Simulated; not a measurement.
# SrAl₂: electron bands

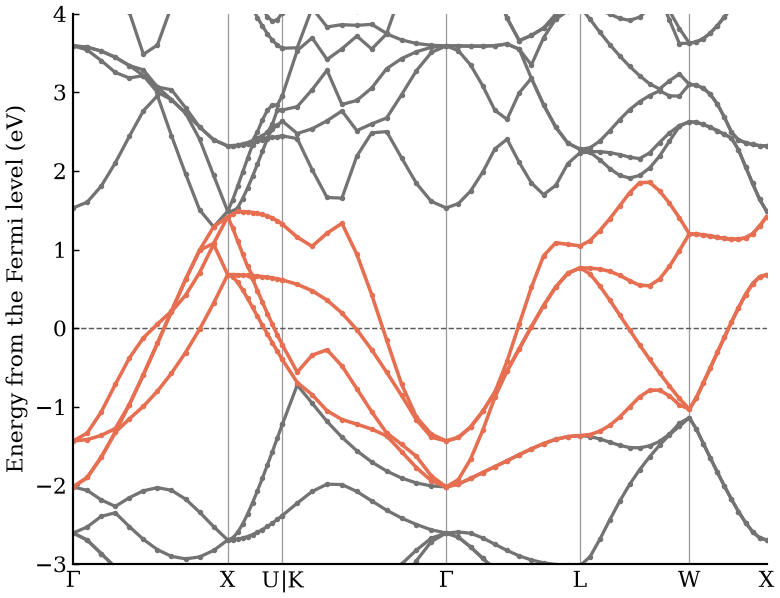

SrAl₂, cubic, space group Fd3̄m (No. 227); a = 8.257 Å. The bands below were calculated with the r²SCAN functional (a plane-wave cutoff of 500 eV and 8 × 8 × 8 k-points). Dots are the computed points. Zero is the Fermi level.

Four bands cross the Fermi level on these lines, so there is no gap. The lowest of them runs from −2.02 eV at Γ to 0.68 eV at X. Another, higher up, runs from −2.02 eV at Γ to 1.07 eV between X and Γ (about 9 % of the way from X). Whether SrAl₂ takes this structure at room conditions isn't tested here.

Measured cost: 6.9 s on 4 threads of Intel Xeon 6975P-C (Granite Rapids), shared host (SCF, bands and DOS, r2SCAN, SrAl2, 6 atoms, k-mesh 8×8×8, cutoff 500 eV, dense mesh 12×12×12).
